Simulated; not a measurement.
# Run report: Ni3Ge, geometry relaxation

Ni3Ge (Pm-3m, 4 atoms in the cell), computed with DFT PBE, scalar-relativistic, plane waves, PAW, no spin polarisation.

The structure was made by swapping elements on the sites of another compound; it need not be a known phase. It belongs to a series of runs on one base structure; here: Sn -> Ge on all its sites, cell and atoms relaxed. Figures and captions count atoms from 1; the log counts them from 0 in places.

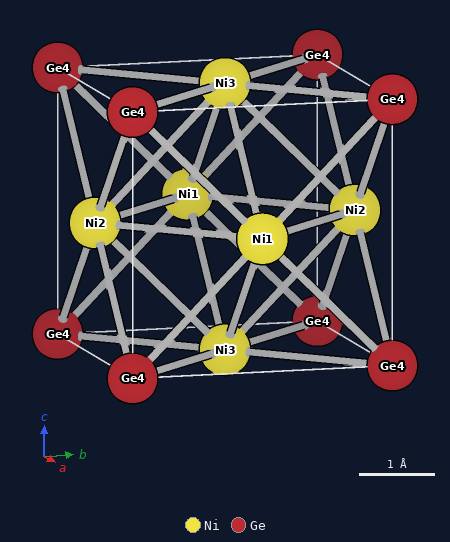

The structure as given in the input (ball-and-stick view of the cell of the calculation, seen slightly off an axis; atoms are numbered from 1 in the order of the input). Near neighbours in the crystal (not all of them lie inside the picture): Ni has 4 Ge at 2.58 Å and 8 Ni at 2.58 Å; Ge has 12 Ni at 2.58 Å.

### The input
```yaml
crystal:
  lattice:
    - [3.6416933701, 0.0, 0.0]
    - [0.0, 3.6416933701, 0.0]
    - [0.0, 0.0, 3.6416933701]
  atoms:
    - { symbol: Ni, position: [0.0, 0.5, 0.5] }
    - { symbol: Ni, position: [0.5, 0.0, 0.5] }
    - { symbol: Ni, position: [0.5, 0.5, 0.0] }
    - { symbol: Ge, position: [0.0, 0.0, 0.0] }
basis:
  ecutwfc: 420
kpoints:
  mp_grid: { grid: [6, 6, 6] }
hamiltonian:
  xc: pbe
scf:
  occupations: { method: gaussian, width: 0.1 }
output:
  forces: true
  stress: true
  eigenvalues: true
relax:
  adjacent_minimum: "off"
  f_tol: 0.05
  max_steps: 60
  cell: { stress_tol: 0.5 }
```

Run on 1 thread of Intel Xeon @ 2.50GHz (Skylake/Cascade Lake), 32 GiB of memory available, shared host.

Launched with:
```bash
dft run input.yaml --threads 1 --pin off --max-ram 2560MiB --backend cpu --events-out ev --progress --plain --runs-dir out
```

### The program's output
```
Engine: dft, x86_64-unknown-linux-gnu
Pseudopotentials: kind: paw
Pseudopotential: Ni, paw, valence charge 18, recommended cutoff 420 eV (normal), Ni.paw
Pseudopotential: Ge, paw, valence charge 14, recommended cutoff 420 eV (normal), Ge.paw
Functional definition: PBE
  parameter kappa = 0.804
  parameter beta = 0.06672455060314922
  exchange = pbe_x(kappa = kappa, mu = beta*pi^2/3)
  correlation = pbe_c(beta = beta)
Crystal: 4 atoms, lattice volume = 48.296 Å³
Basis set: ecut = 420 eV, 949 PW (Γ), exchange–correlation on 50×50×50 points (8 copies of the dense FFT grid, shifted against one another)
Bands: 41, of which v1, the nominal top of the filled ones, is band 34 counted from 1 (33 counted from 0)
Symmetry: 48 space group operations
Space group: Pm-3m (ITA 221), of the structure as read, at distance tolerance 3.6e-5 Å
k-points: 20 of 216
Non-local potential: Ni, projectors of the file, l = 0: 3, l = 1: 2, l = 2: 3, l = 3: 1
Non-local potential: Ge, projectors of the file, l = 0: 2, l = 1: 2, l = 2: 3, l = 3: 1
PAW form: soft (Blöchl's): semilocal exchange-correlation on the pseudo side does not see the compensation charge
PAW one-centre angular grid: Ni, 590 points (default); XC on 64 Gauss nodes
PAW one-centre angular grid: Ge, 590 points (default); XC on 64 Gauss nodes
Initial density: superposition of atomic densities (neutral atoms: chi_scale 0, normalization atom), corrected by the library's trained network
Initial wavefunctions: pseudopotential atomic-orbital guess
Functional: x = pbe(κ = 0.804, μ = 0.2195149727645171), c = pbe(β = 0.06672455060314922)
SCF iter   1: F=—  HF=-21815.218372 eV  |F-HF|=—  |Δ(HF+E_count)|=         —  Δρ=4.64e-3  dr2=9.78e-3  ethr=1.77e-3  ⟨swp⟩=5.9  Hψ=2692  notcnv=0  defer=7
preconditioner: auto → Kerker (q_TF=auto, 2.888 Å⁻¹)  [metal: Δε(μ)=0.028 eV  Ē_g=12.591 eV  σ=0.100 eV  W_gap=0.16  n_scr=18 (ndim 8)  ℏωp=35.4 eV  f_vac=0.000  D(μ)=1.94/eV (n_scr^D=18)]
SCF iter   2: F=—  HF=-21815.217520 eV  |F-HF|=—  |Δ(HF+E_count)|=   8.52e-4  Δρ=2.06e-3  dr2=3.21e-3  ethr=1.44e-5  ⟨swp⟩=2.2  Hψ=1561  notcnv=0  defer=7
SCF iter   3: F=—  HF=-21815.216942 eV  |F-HF|=—  |Δ(HF+E_count)|=   5.78e-4  Δρ=1.08e-3  dr2=8.59e-4  ethr=4.73e-6  ⟨swp⟩=1.8  Hψ=805  notcnv=0  defer=7
SCF iter   4: F=—  HF=-21815.216763 eV  |F-HF|=—  |Δ(HF+E_count)|=   1.79e-4  Δρ=2.35e-4  dr2=3.29e-5  ethr=1.26e-6  ⟨swp⟩=2.0  Hψ=1013  notcnv=0  defer=7
SCF iter   5: F=—  HF=-21815.216835 eV  |F-HF|=—  |Δ(HF+E_count)|=   7.16e-5  Δρ=8.44e-5  dr2=2.89e-6  ethr=4.83e-8  ⟨swp⟩=2.0  Hψ=1102  notcnv=0  defer=7
SCF iter   6: F=—  HF=-21815.216835 eV  |F-HF|=—  |Δ(HF+E_count)|=   1.05e-7  Δρ=3.46e-5  dr2=3.56e-7  ethr=4.25e-9  ⟨swp⟩=2.0  Hψ=1273  notcnv=0  defer=7
SCF iter   7: F=-21815.216834 eV  HF=-21815.216834 eV  |F-HF|=5.86e-8  |Δ(HF+E_count)|=   2.71e-7  Δρ=1.30e-5  dr2=9.60e-8  ethr=1.47e-10  ⟨swp⟩=8.4  Hψ=3730  notcnv=0
SCF 1 converged in 7 iterations: F = -21815.216834 eV  dr2 = 9.60e-8
  greatest PAW one-centre occupation: 1.001 electrons in one spin orbital (limit 2), on the Ni atom at site 1 (counted from 0), in its partial waves of l = 1
relax step   1: F+E_penalty+E_count = -21815.21683437 eV  Δ(F+E_penalty+E_count) = +0.000e0 eV  max|allowed force component| = 5.759e-29 eV/Å  Δτ_max = 0.0000 Å  P = -8.819 GPa  Ω = 48.296 Å³  (7 SCF iters, dr2 threshold 1.00e-7 eV, accepted)
Crystal: 4 atoms, lattice volume = 46.660 Å³
Basis set: ecut = 420 eV, 925 PW (Γ), exchange–correlation on 50×50×50 points (8 copies of the dense FFT grid, shifted against one another)
Initial density: handed on by an earlier stage of this run
Initial wavefunctions: those handed on with the density
iter 1 solved again at ethr=4.36e-6 eV; its pass at ethr=3.10e-3 eV (dr2=2.97e-3 eV) is discarded
SCF iter   1: F=—  HF=-21815.281535 eV  |F-HF|=—  |Δ(HF+E_count)|=         —  Δρ=2.88e-3  dr2=3.05e-3  ethr=4.36e-6  ⟨swp⟩=2.1  Hψ=4076  notcnv=0
preconditioner: auto → Kerker (q_TF=auto, 2.905 Å⁻¹)  [metal: Δε(μ)=0.042 eV  Ē_g=12.816 eV  σ=0.100 eV  W_gap=0.23  n_scr=18 (ndim 8)  ℏωp=36.1 eV  f_vac=0.000  D(μ)=1.86/eV (n_scr^D=18)]
SCF iter   2: F=—  HF=-21815.280876 eV  |F-HF|=—  |Δ(HF+E_count)|=   6.59e-4  Δρ=1.25e-3  dr2=1.07e-3  ethr=4.36e-6  ⟨swp⟩=1.6  Hψ=996  notcnv=0
SCF iter   3: F=—  HF=-21815.280545 eV  |F-HF|=—  |Δ(HF+E_count)|=   3.30e-4  Δρ=4.78e-4  dr2=2.30e-4  ethr=1.57e-6  ⟨swp⟩=1.8  Hψ=876  notcnv=0
SCF iter   4: F=—  HF=-21815.280531 eV  |F-HF|=—  |Δ(HF+E_count)|=   1.49e-5  Δρ=2.57e-4  dr2=3.35e-5  ethr=3.38e-7  ⟨swp⟩=2.0  Hψ=1120  notcnv=0
SCF iter   5: F=—  HF=-21815.280522 eV  |F-HF|=—  |Δ(HF+E_count)|=   8.53e-6  Δρ=6.39e-5  dr2=1.86e-6  ethr=4.93e-8  ⟨swp⟩=2.0  Hψ=991  notcnv=0
SCF iter   6: F=-21815.280521 eV  HF=-21815.280521 eV  |F-HF|=8.19e-8  |Δ(HF+E_count)|=   1.11e-6  Δρ=2.52e-5  dr2=1.71e-7  ethr=5.88e-10  ⟨swp⟩=6.1  Hψ=3620  notcnv=0
SCF 2 converged in 6 iterations: F = -21815.280521 eV  dr2 = 1.71e-7
  greatest PAW one-centre occupation: 1.001 electrons in one spin orbital (limit 2), on the Ni atom at site 0 (counted from 0), in its partial waves of l = 1
relax step   2: F+E_penalty+E_count = -21815.28052097 eV  Δ(F+E_penalty+E_count) = -6.369e-2 eV  max|allowed force component| = 2.133e-29 eV/Å  Δτ_max = 0.0000 Å  P = -3.352 GPa  Ω = 46.660 Å³  energy of the carried Pulay correction = +5.504e-4 eV  (6 SCF iters, dr2 threshold 4.00e-7 eV, accepted)
Crystal: 4 atoms, lattice volume = 45.710 Å³
Basis set: ecut = 420 eV, 895 PW (Γ), exchange–correlation on 50×50×50 points (8 copies of the dense FFT grid, shifted against one another)
iter 1 solved again at ethr=1.77e-6 eV; its pass at ethr=3.10e-3 eV (dr2=1.20e-3 eV) is discarded
SCF iter   1: F=—  HF=-21815.290174 eV  |F-HF|=—  |Δ(HF+E_count)|=         —  Δρ=1.75e-3  dr2=1.08e-3  ethr=1.77e-6  ⟨swp⟩=2.1  Hψ=3852  notcnv=0
preconditioner: auto → Kerker (q_TF=auto, 2.915 Å⁻¹)  [metal: Δε(μ)=0.046 eV  Ē_g=12.968 eV  σ=0.100 eV  W_gap=0.25  n_scr=18 (ndim 8)  ℏωp=36.4 eV  f_vac=0.000  D(μ)=1.82/eV (n_scr^D=18)]
SCF iter   2: F=—  HF=-21815.289942 eV  |F-HF|=—  |Δ(HF+E_count)|=   2.32e-4  Δρ=7.67e-4  dr2=3.76e-4  ethr=1.59e-6  ⟨swp⟩=1.1  Hψ=853  notcnv=0
SCF iter   3: F=—  HF=-21815.289860 eV  |F-HF|=—  |Δ(HF+E_count)|=   8.23e-5  Δρ=2.77e-4  dr2=7.62e-5  ethr=5.53e-7  ⟨swp⟩=1.9  Hψ=881  notcnv=0
SCF iter   4: F=—  HF=-21815.289837 eV  |F-HF|=—  |Δ(HF+E_count)|=   2.30e-5  Δρ=1.62e-4  dr2=1.25e-5  ethr=1.12e-7  ⟨swp⟩=2.1  Hψ=1176  notcnv=0
SCF iter   5: F=—  HF=-21815.289834 eV  |F-HF|=—  |Δ(HF+E_count)|=   2.90e-6  Δρ=2.60e-5  dr2=3.45e-7  ethr=1.84e-8  ⟨swp⟩=2.0  Hψ=998  notcnv=0
SCF iter   6: F=-21815.289833 eV  HF=-21815.289833 eV  |F-HF|=3.41e-9  |Δ(HF+E_count)|=   2.49e-7  Δρ=1.78e-5  dr2=7.79e-8  ethr=5.07e-10  ⟨swp⟩=5.5  Hψ=3467  notcnv=0
SCF 3 converged in 6 iterations: F = -21815.289833 eV  dr2 = 7.79e-8
  greatest PAW one-centre occupation: 1.001 electrons in one spin orbital (limit 2), on the Ni atom at site 2 (counted from 0), in its partial waves of l = 1
relax step   3: F+E_penalty+E_count = -21815.28983349 eV  Δ(F+E_penalty+E_count) = -9.313e-3 eV  max|allowed force component| = 6.787e-30 eV/Å  Δτ_max = 0.0000 Å  P = +0.395 GPa  Ω = 45.710 Å³  energy of the carried Pulay correction = +8.786e-4 eV  (6 SCF iters, dr2 threshold 4.00e-7 eV, accepted)
Basis set: ecut = 420 eV, 895 PW (Γ), exchange–correlation on 48×48×48 points (8 copies of the dense FFT grid, shifted against one another)
Initial wavefunctions: pseudopotential atomic-orbital guess (no wavefunctions were taken with the density)
iter 1 solved again at ethr=1.94e-8 eV; its pass at ethr=3.10e-3 eV (dr2=1.32e-5 eV) is discarded
SCF iter   1: F=—  HF=-21815.288713 eV  |F-HF|=—  |Δ(HF+E_count)|=         —  Δρ=8.99e-5  dr2=9.99e-7  ethr=1.94e-8  ⟨swp⟩=3.3  Hψ=5115  notcnv=0
preconditioner: auto → Kerker (q_TF=auto, 2.915 Å⁻¹)  [metal: Δε(μ)=0.047 eV  Ē_g=12.979 eV  σ=0.100 eV  W_gap=0.26  n_scr=18 (ndim 8)  ℏωp=36.4 eV  f_vac=0.000  D(μ)=1.81/eV (n_scr^D=18)]
SCF iter   2: F=—  HF=-21815.288605 eV  |F-HF|=—  |Δ(HF+E_count)|=   1.08e-4  Δρ=1.25e-4  dr2=4.03e-6  ethr=1.47e-9  ⟨swp⟩=2.0  Hψ=1509  notcnv=0
SCF iter   3: F=—  HF=-21815.288604 eV  |F-HF|=—  |Δ(HF+E_count)|=   7.37e-7  Δρ=1.87e-5  dr2=3.33e-8  ethr=1.47e-9  ⟨swp⟩=2.0  Hψ=1220  notcnv=0
SCF iter   4: F=—  HF=-21815.288604 eV  |F-HF|=—  |Δ(HF+E_count)|=   8.80e-8  Δρ=8.17e-6  dr2=1.22e-8  ethr=4.90e-11  ⟨swp⟩=2.1  Hψ=1502  notcnv=0
SCF iter   5: F=—  HF=-21815.288604 eV  |F-HF|=—  |Δ(HF+E_count)|=   1.95e-8  Δρ=1.76e-6  dr2=8.37e-10  ethr=1.79e-11  ⟨swp⟩=2.0  Hψ=1266  notcnv=0
SCF iter   6: F=-21815.288604 eV  HF=-21815.288604 eV  |F-HF|=5.64e-10  |Δ(HF+E_count)|=  4.66e-10  Δρ=1.28e-6  dr2=8.27e-10  ethr=1.23e-12  ⟨swp⟩=4.0  Hψ=2744  notcnv=0
SCF 4 converged in 6 iterations: F = -21815.288604 eV  dr2 = 8.27e-10
relax step   4: F+E_penalty+E_count = -21815.28860437 eV  Δ(F+E_penalty+E_count) = +1.229e-3 eV  max|allowed force component| = 3.361e-29 eV/Å  Δτ_max = 0.0000 Å  P = +0.437 GPa  Ω = 45.710 Å³  stress off target by 4.37e-1 GPa  SCF on the basis re-selected at this cell (its energy is not comparable with the rows above)  (6 SCF iters)
```

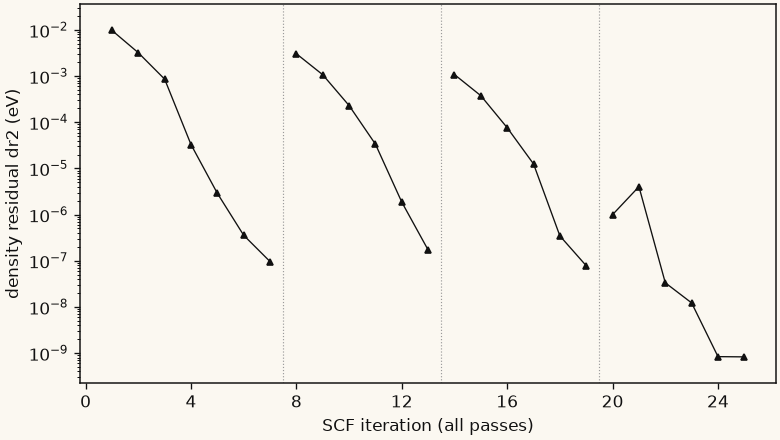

Convergence of the self-consistent field: density residual dr2 against the SCF iteration. The dotted lines part the SCF passes of the relaxation: geometry steps, rejected trials and re-solves on a re-selected basis. The passes take 7, 6, 6 and 6 iterations.

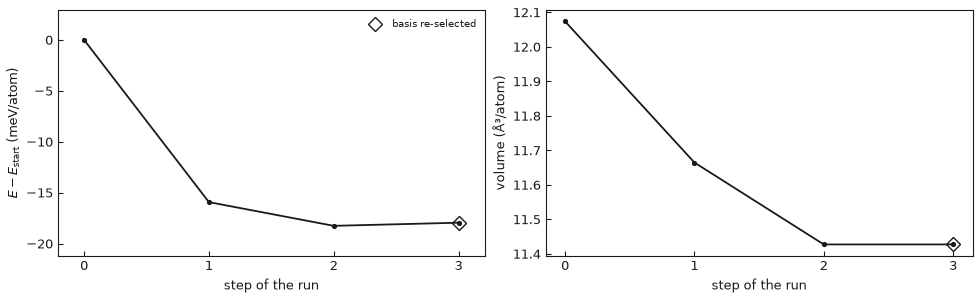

Progress of the relaxation, step by step (the first geometry is step 0 here and step 1 in the log).

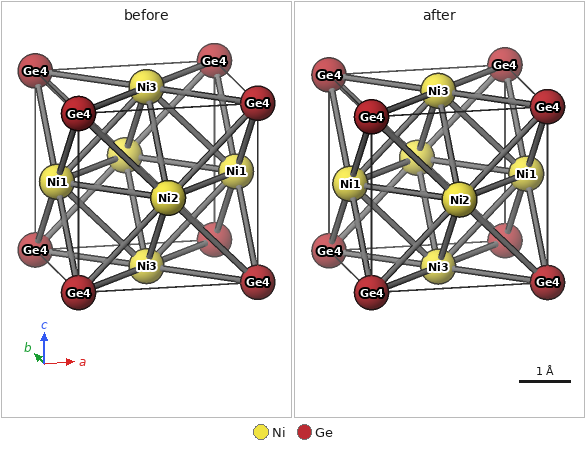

Before (left) and after (right) the relaxation, at one scale (ball-and-stick view of the cell of the calculation, seen slightly off an axis). The energy falls by 18.2 meV per atom in 2 geometry steps. All forces vanish by symmetry, so only the cell relaxes. The pressure goes from −8.82 to 0.44 GPa. The atoms keep their places relative to the cell (all moves are under 0.005 Å). The drawn cell changes as follows: a = b = c 3.642 → 3.576 Å (−1.8 %); the volume changes by −5.4 %. Among the contacts that change: Ni1–Ge4 2.575 → 2.528 Å, Ni1–Ni2 2.575 → 2.528 Å. The space group stays Pm-3m (No. 221). A last SCF at the same geometry on a re-selected plane-wave basis shifts the energy by +0.3 meV per atom. (Atoms are counted from 1 in the order of the input.)

```
basis re-selected at this cell: Δ(F+E_penalty+E_count) = +1.229e-3 eV, ΔP = +0.042 GPa vs the last step (what re-selecting the basis moved, of the pressure what is left beyond the Pulay correction that the steps carried, after the strain that the cell walked since its last selection, with what the two solves' SCF thresholds leave and, on support functions, any second-order correction that the steps lacked; it is no measure of the basis error at this ecutwfc). The dense FFT grid was sized anew with the basis: this SCF ran on 24×24×24 points, the steps before it on 25×25×25, so part of this shift can come from that change (see relax.cell in the input reference). This SCF's stress stands 4.37e-1 GPa from its target on what of the cell is left free (relax.cell.stress_tol is 5.00e-1 GPa) and its largest allowed force component is 3.36e-29 eV/Å (relax.f_tol is 5.00e-2 eV/Å): within both
SCF converged after 6 iterations
Free energy (F): -21815.288604 eV
Harris-Foulkes:  -21815.288604 eV  (|F-HF|=5.64e-10)
Internal energy: -21815.279537 eV  (E = F + TS)
E sigma→0 (E₀):  -21815.284071 eV
Entropy (-TS):   -0.009068 eV (-2.267 meV/atom)
Fermi energy:    17.885106 eV
--- Per-component energies (eV) ---
  E_band       = -884.259517
  E_kinetic    = 965.137828
  E_local      = -12392.035648  (includes V_loc(G=0)·N_el)
  E_nonlocal   = 2333.794637
  E_hartree    = 5254.299421
  E_xc         = -331.527388
  E_vxc        = -394.947227  (∫ρ·V_xc dr)
  E_paw        = -6917.900872  (= ΣΔE_a)
  E_vpaw       = -1904.808331  (= ΣTr[D̂ρ^β])
  E_aug_tail   = 0.001654  (compensation charges beyond the density's cutoff)
  E_ewald      = -10727.049168
  E_smearing   = -0.009068  (= −TS)
  E_closure    = -0.000000  (closes the sum)
  Σ components = -21815.288604   (vs F -21815.288604, Δ=0.00e0)
--- Forces (eV/Å), atoms counted from 1 ---
  atom   1  Ni     0.00000000    -0.00000000    -0.00000000
  atom   2  Ni    -0.00000000     0.00000000    -0.00000000
  atom   3  Ni     0.00000000     0.00000000    -0.00000000
  atom   4  Ge     0.00000000    -0.00000000    -0.00000000
  max |Σ_I F_I| component: 4.23e-29 eV/Å
--- Stress (GPa, compression-positive) ---
        0.436856       0.000000       0.000000
        0.000000       0.436856       0.000000
        0.000000       0.000000       0.436856
  P = ⅓ Tr σ = 0.4369 GPa (4.369 kbar)
--- Band table (eV; the first three rows and the last of 20) ---
  k-point 0: bands = ["-85.1659", "-85.1384", "-85.1384", "-45.6340", "-45.6340", "-45.6340", "-45.5906", "-45.5906", "-45.5906", "-45.4460", "-45.4460", "-45.4460", "-6.7991", "-6.7991", "-6.7865", "-6.7865", "-6.7865", "5.5933", "13.1929", "14.2431", "14.2431", "14.6500", "14.6500", "14.6500", "16.4918", "16.4918", "16.4918", "16.9296", "16.9296", "16.9296", "17.3038", "17.3038", "17.5956", "17.9029", "17.9029", "17.9029", "21.4858", "24.5052", "24.5052", "28.1103", "28.1103"]
  k-point 1: bands = ["-85.1643", "-85.1400", "-85.1384", "-45.6301", "-45.6301", "-45.6289", "-45.5919", "-45.5919", "-45.5909", "-45.4518", "-45.4485", "-45.4485", "-6.7982", "-6.7934", "-6.7866", "-6.7866", "-6.7863", "5.8941", "13.0485", "13.7975", "14.4469", "14.5879", "14.5879", "14.7222", "15.9907", "15.9907", "16.2664", "16.4090", "17.1472", "17.1472", "17.2380", "17.2994", "17.4742", "17.9032", "18.5261", "18.5261", "22.1158", "24.5058", "25.6078", "27.2740", "27.2740"]
  k-point 2: bands = ["-85.1601", "-85.1442", "-85.1384", "-45.6208", "-45.6208", "-45.6175", "-45.5959", "-45.5959", "-45.5915", "-45.4647", "-45.4538", "-45.4538", "-6.7962", "-6.7869", "-6.7869", "-6.7857", "-6.7820", "6.7107", "11.4139", "13.9841", "14.4012", "14.4012", "14.8932", "14.9557", "15.8075", "15.8075", "16.0158", "16.2168", "16.8596", "16.8596", "16.9091", "17.0710", "17.3515", "17.9038", "20.0712", "20.0712", "22.2885", "24.5103", "25.0586", "25.0586", "25.6300"]
  k-point 19: bands = ["-85.1475", "-85.1475", "-85.1475", "-45.6555", "-45.6555", "-45.6555", "-45.5785", "-45.5467", "-45.5467", "-45.5467", "-45.4180", "-45.4180", "-6.7978", "-6.7978", "-6.7978", "-6.7653", "-6.7653", "9.0435", "13.9406", "13.9406", "13.9406", "14.1642", "14.1642", "14.1642", "15.8086", "15.8086", "15.8086", "16.5926", "16.5926", "16.5926", "16.7672", "16.7672", "17.3780", "17.6808", "17.6808", "17.6808", "18.4458", "21.8860", "21.8860", "21.8860", "34.6802"]
--- Relaxed structure (3 steps of the walk, 3 accepted, 1 SCFs on fresh bases) ---
  F+E_penalty+E_count = -21815.28860437 eV   max|allowed force component| = 3.361e-29 eV/Å   (the final SCF, on the basis selected at the relaxed cell)
  cell:  # Å, volume = 45.7100 Å³
    - [3.575502615769512, -2.407412430484045e-34, -1.925929944387236e-34]
    - [1.604941620322695e-35, 3.575502615769512, 0.0]
    - [-2.5679065925163143e-34, 0.0, 3.575502615769512]
  atoms:
    - { symbol: Ni, position: [-1.5838123536842573e-36, 0.5, 0.5] }
    - { symbol: Ni, position: [0.5, 3.959530884298604e-37, 0.5] }
    - { symbol: Ni, position: [0.5, 0.5, 5.50891253471674e-37] }
    - { symbol: Ge, position: [-1.5838123537275935e-36, 3.95953088431366e-37, -5.508912534714203e-37] }
```

### Trajectory as extended XYZ (Å, eV, eV/Å), 4 frames, from step=1 to step=4
```
4
Lattice="3.6417 0.0000 0.0000 0.0000 3.6417 0.0000 0.0000 0.0000 3.6417" Properties=species:S:1:pos:R:3:forces:R:3 step=1 energy=-21815.21683 pressure_GPa=-8.82
Ni    0.0000    1.8208    1.8208    0.0000   0.0000   0.0000
Ni    1.8208    0.0000    1.8208    0.0000   0.0000   0.0000
Ni    1.8208    1.8208    0.0000    0.0000   0.0000   0.0000
Ge    0.0000    0.0000    0.0000    0.0000   0.0000   0.0000
4
Lattice="3.6001 0.0000 0.0000 0.0000 3.6001 0.0000 0.0000 0.0000 3.6001" Properties=species:S:1:pos:R:3:forces:R:3 step=2 energy=-21815.28052 pressure_GPa=-3.35
Ni    0.0000    1.8000    1.8000    0.0000   0.0000   0.0000
Ni    1.8000    0.0000    1.8000    0.0000   0.0000   0.0000
Ni    1.8000    1.8000    0.0000    0.0000   0.0000   0.0000
Ge    0.0000    0.0000    0.0000    0.0000   0.0000   0.0000
4
Lattice="3.5755 0.0000 0.0000 0.0000 3.5755 0.0000 0.0000 0.0000 3.5755" Properties=species:S:1:pos:R:3:forces:R:3 step=3 energy=-21815.28983 pressure_GPa=0.39
Ni    0.0000    1.7878    1.7878    0.0000   0.0000   0.0000
Ni    1.7878    0.0000    1.7878    0.0000   0.0000   0.0000
Ni    1.7878    1.7878    0.0000    0.0000   0.0000   0.0000
Ge    0.0000    0.0000    0.0000    0.0000   0.0000   0.0000
4
Lattice="3.5755 0.0000 0.0000 0.0000 3.5755 0.0000 0.0000 0.0000 3.5755" Properties=species:S:1:pos:R:3:forces:R:3 step=4 energy=-21815.28860 pressure_GPa=0.44
Ni    0.0000    1.7878    1.7878    0.0000   0.0000   0.0000
Ni    1.7878    0.0000    1.7878    0.0000   0.0000   0.0000
Ni    1.7878    1.7878    0.0000    0.0000   0.0000   0.0000
Ge    0.0000    0.0000    0.0000    0.0000   0.0000   0.0000
```

### Key numbers

| quantity | value |
| --- | --- |
| outcome | converged |
| space group (tolerance 0.01 Å) | Pm-3m (221) |
| electrons treated | 68 |
| free energy | −21815.2886 eV |
| Fermi energy | 17.885 eV |
| gap on the k-point mesh | none (metallic) |
| pressure | 0.44 GPa |
| final volume | 45.71 Å³ |
| largest force (length of the vector) at the end | under 0.001 eV/Å |
| final cell | a = 3.576 Å, b = 3.576 Å, c = 3.576 Å, α = 90.00°, β = 90.00°, γ = 90.00° |
| wall time | 11 s |
| peak memory | 0.41 GiB |

### Notes

The run has no spin polarisation, so a magnetic state may lie lower.
